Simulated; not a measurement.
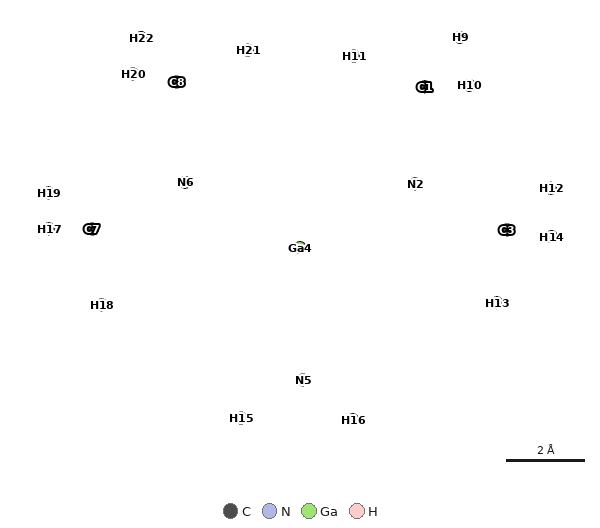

**Figure 1.** The structure (stick view, seen on its broad side; atoms are numbered from 1 in the order of the input). Sticks are drawn by distance; a stretched bond gets none, so the picture shows separate pieces.

# Single-point calculation, with input and output: C4H14GaN3

The run: single-point calculation of C4H14GaN3. Method and program: UKS r2SCAN/def2-SVPD.

Some settings of this run were made unusual or wrong on purpose. The geometry comes from this level: PBE0-D4/def2-TZVP. Figures and captions count atoms from 1; the log counts them from 0 in places.

### Input file
```yaml
crystal:
  periodic: [false, false, false]
  atoms:
    - {symbol: C, position_ang: [3.351117, -2.306535, -1.834669]}
    - {symbol: N, position_ang: [1.722188, -0.228455, -2.464780]}
    - {symbol: C, position_ang: [2.377089, 0.966842, -4.815693]}
    - {symbol: Ga, position_ang: [-1.022358, 0.751202, -0.625945]}
    - {symbol: N, position_ang: [-3.386107, 2.740989, -2.163243]}
    - {symbol: N, position_ang: [-1.348753, -0.046534, 2.711375]}
    - {symbol: C, position_ang: [-3.729126, 0.083032, 4.012695]}
    - {symbol: C, position_ang: [0.715895, -0.725151, 4.339781]}
    - {symbol: H, position_ang: [5.318749, -1.696447, -1.533894]}
    - {symbol: H, position_ang: [3.387365, -3.732852, -3.349797]}
    - {symbol: H, position_ang: [2.717173, -3.257330, -0.117438]}
    - {symbol: H, position_ang: [4.323130, 1.702900, -4.784779]}
    - {symbol: H, position_ang: [1.124786, 2.560540, -5.206972]}
    - {symbol: H, position_ang: [2.254348, -0.351093, -6.422385]}
    - {symbol: H, position_ang: [-4.934474, 3.319180, -1.223612]}
    - {symbol: H, position_ang: [-3.762432, 2.543362, -4.016795]}
    - {symbol: H, position_ang: [-3.711070, 1.504686, 5.532798]}
    - {symbol: H, position_ang: [-5.258090, 0.573036, 2.714258]}
    - {symbol: H, position_ang: [-4.226755, -1.736763, 4.890785]}
    - {symbol: H, position_ang: [0.872964, 0.581368, 5.951934]}
    - {symbol: H, position_ang: [2.512649, -0.665006, 3.328985]}
    - {symbol: H, position_ang: [0.494788, -2.637659, 5.131625]}
basis:
  gaussian: {orbitals: def2-SVPD, fitting: {mean_field: def2-universal-jkfit}, point_charges: [{charge: -1.00, position_ang: [5.654, -0.109, 0.515]}]}
magnetization: {spin_polarized: true, initial_magnetization: 0}
hamiltonian: {xc: {name: r2SCAN}}
output: {forces: true}
```

Machine: 4 CPU threads, shared host.

Launch command:
```bash
dft run in.yaml --threads 4 --pin off --events-out ev --progress --plain --max-ram 66560MiB --backend cuda --devices 0, --max-vram 37GiB
```

### Log
```
Functional definition: r2SCAN
  name "r2SCAN"
  cite "Furness, Kaplan, Ning, Perdew & Sun, J. Phys. Chem. Lett. 11, 8208 (2020) doi:10.1021/acs.jpclett.0c02405"
  cite "Furness, Kaplan, Ning, Perdew & Sun, J. Phys. Chem. Lett. 11, 9248 (2020) doi:10.1021/acs.jpclett.0c03077"
  parent r2scan
  parameter k0 = 0.174
  parameter k1 = 0.065
  parameter a1 = 4.9479
  exchange = r2scan_x(k0 = k0, k1 = k1, a1 = a1)
  correlation = r2scan_c
1049 factors; integrals over basis functions are off by at most 5.7e-1 eV
mean field evaluation 1: about -61038.7582 eV, gradient 9.3e1 eV
mean field evaluation 2: about -58795.3968 eV, gradient 2.8e2 eV
mean field evaluation 4: about -60464.9597 eV, gradient 1.7e2 eV
mean field evaluation 8: about -61126.3279 eV, gradient 1.8e1 eV
mean field evaluation 16: about -61129.7363 eV, gradient 1.6e-1 eV
mean field evaluation 32: about -61136.8434 eV, gradient 3.6e-1 eV
mean field evaluation 64: about -61135.3813 eV, gradient 5.7e0 eV
mean field evaluation 96: about -61136.8363 eV, gradient 2.4e-2 eV
mean field evaluation 128: about -61132.5465 eV, gradient 1.4e1 eV
mean field evaluation 160: about -61136.8549 eV, gradient 1.9e-1 eV
mean field evaluation 192: about -61136.1577 eV, gradient 4.4e0 eV
mean field evaluation 224: about -61136.8374 eV, gradient 3.6e-1 eV
mean field -61136.85919009 eV, -2246.7381351843 hartree, gradient 4.1e-6 eV, S^2 8.968682; 12 other end points of the search recorded, 0 dependent functions left out
the calculation of the forces begins
reference -61136.85923283 eV, -2246.7381367551 hartree; 45, 45 occupied and 245, 245 virtual orbitals, 1049 factors
Total energy: -61136.85923283 eV, -2246.7381367551 hartree
Atom 0 at     3.351117    -2.306535    -1.834669 Å, force     1.015088    -1.286522     0.417852 eV/Å
Atom 1 at     1.722188    -0.228455    -2.464780 Å, force     0.390383    -0.283238    -0.132842 eV/Å
Atom 2 at     2.377089     0.966842    -4.815693 Å, force     0.412147     0.841582    -1.494216 eV/Å
Atom 3 at    -1.022358     0.751202    -0.625945 Å, force    -0.137850     0.058771     0.263656 eV/Å
Atom 4 at    -3.386107     2.740989    -2.163243 Å, force    -1.494791     0.205986    -0.756002 eV/Å
Atom 5 at    -1.348753    -0.046534     2.711375 Å, force    -0.209910     0.022238     0.111972 eV/Å
Atom 6 at    -3.729126     0.083032     4.012695 Å, force    -1.428386     0.043095     0.819121 eV/Å
Atom 7 at     0.715895    -0.725151     4.339781 Å, force     1.421037    -0.391907     0.990038 eV/Å
Atom 8 at     5.318749    -1.696447    -1.533894 Å, force    -1.897483    -0.132972     0.186458 eV/Å
Atom 9 at     3.387365    -3.732852    -3.349797 Å, force    -0.115787     1.321504     1.430606 eV/Å
Atom 10 at     2.717173    -3.257330    -0.117438 Å, force     0.583335     0.960174    -1.788558 eV/Å
Atom 11 at     4.323130     1.702900    -4.784779 Å, force    -1.924842    -0.718335    -0.037591 eV/Å
Atom 12 at     1.124786     2.560540    -5.206972 Å, force     1.281071    -1.635785     0.385605 eV/Å
Atom 13 at     2.254348    -0.351093    -6.422385 Å, force     0.111559     1.298674     1.553290 eV/Å
Atom 14 at    -4.934474     3.319180    -1.223612 Å, force     1.505574    -0.626829    -1.005055 eV/Å
Atom 15 at    -3.762432     2.543362    -4.016795 Å, force     0.306420     0.191553     1.932981 eV/Å
Atom 16 at    -3.711070     1.504686     5.532798 Å, force     0.047150    -1.307788    -1.432733 eV/Å
Atom 17 at    -5.258090     0.573036     2.714258 Å, force     1.487710    -0.450629     1.151174 eV/Å
Atom 18 at    -4.226755    -1.736763     4.890785 Å, force     0.522745     1.674875    -0.845635 eV/Å
Atom 19 at     0.872964     0.581368     5.951934 Å, force    -0.160851    -1.317177    -1.602328 eV/Å
Atom 20 at     2.512649    -0.665006     3.328985 Å, force    -1.848755    -0.060081     1.044450 eV/Å
Atom 21 at     0.494788    -2.637659     5.131625 Å, force     0.219306     1.909721    -0.776945 eV/Å
Dipole moment:     1.833259    -0.015039    -0.788842 e Å
```

### Outcome

```csv
quantity,value
outcome,converged
total energy,−61136.8592 eV
⟨S²⟩,8.969
SCF solution under orbital rotations,stable
largest force (length of the vector),2.124 eV/Å
dipole moment,9.59 D
wall time,25 s (CPU time 46 s)
peak memory,1.1 GiB
```

### What went wrong

A setting was made wrong on purpose: the coordinates are scaled as if typed in the wrong unit. The run converged all the same; its numbers are those of the faulty input and shouldn't be used. ⟨S²⟩ is 8.97 against 0.00 for a pure state: the solution is spin-contaminated.

Hardware: one NVIDIA H100 GPU, with 4 threads of AMD EPYC 7R13. The machine and GPU were shared, and the program was a development build.
